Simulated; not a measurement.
# Si on the C site in SiC: how the atoms around it move

Si on the C site in SiC, a crystal with space group P6₃mc: charge state −2, in a supercell of 108 atoms whose total spin moment was set to 2 μB. The atoms were relaxed with r²SCAN.

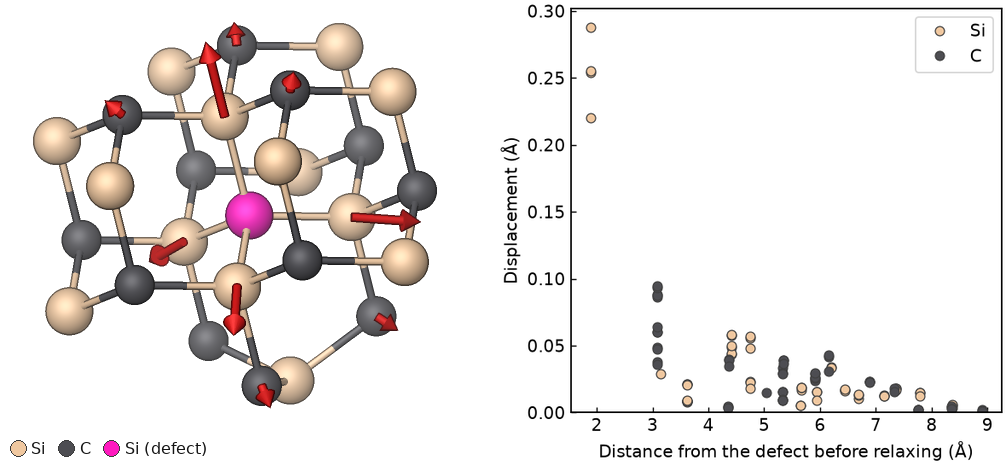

Left: the surroundings of the defect before relaxing, with arrows 5 times as long as the displacements. Right: how far each other atom moves.

The nearest neighbours of the Si atom are four Si. Their distance from it grows from 1.89 to 2.14 Å on average. The largest displacement of another atom is 0.29 Å; beyond 4.6 Å, half the shortest distance between a defect and its periodic image, no atom moves by more than 0.06 Å.

The run (relaxation of atoms, r2SCAN, spin-polarised, Si55C53, 108 atoms, charge -2, k-mesh 1×1×1, cutoff 500 eV) took 4.4 min on 8 threads of Arm Neoverse V1, shared host.
